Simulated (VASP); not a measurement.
# The band structure of As

Arsenolamprite (As) in the orthorhombic space group Cmce, a = 3.601 Å, b = 10.851 Å and c = 4.410 Å. The plot shows bands taken from a PBEsol calculation by VASP (9 × 7 × 9 k-points). Zero is the Fermi level.

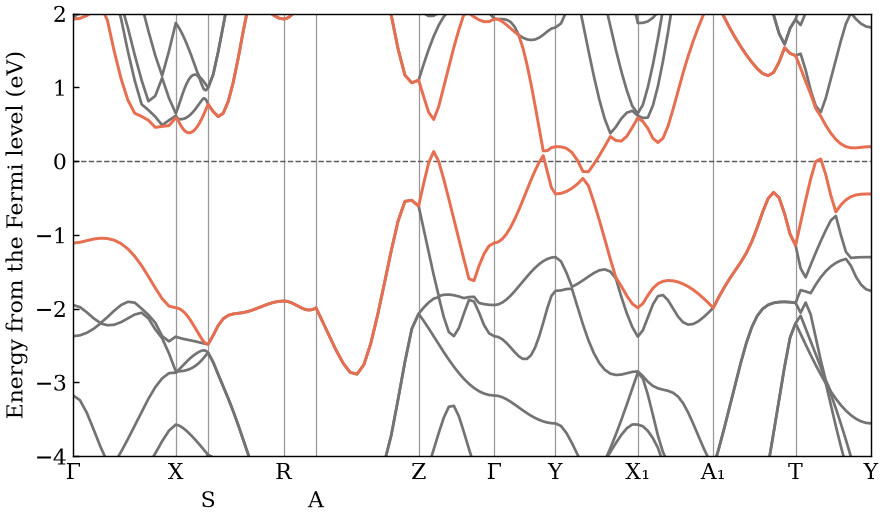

There is no gap: two bands pass through the Fermi level on the path. The bands overlap by only 0.28 eV, and PBEsol tends to make gaps too small, so the real material may have a small gap. The lowest of them runs from −2.89 eV between A and Z (about 40 % of the way from A) to 0.13 eV between Z and Γ (about 20 % of the way from Z). Another, higher up, runs from −0.14 eV between Y and X₁ (about 40 % of the way from Y) to 3.82 eV between A and Z (about 40 % of the way from A). The run leaves out spin–orbit coupling, which splits some of these bands by up to a few tenths of an eV. This is not the usual form of As, which has the space group R3̄m.

The run (VASP, SCF and bands, PBEsol, As, 4 atoms, k-mesh 9×7×9, cutoff 400 eV) took 49 s on 4 MPI ranks of AMD EPYC 7R43 (Zen 3), shared host.
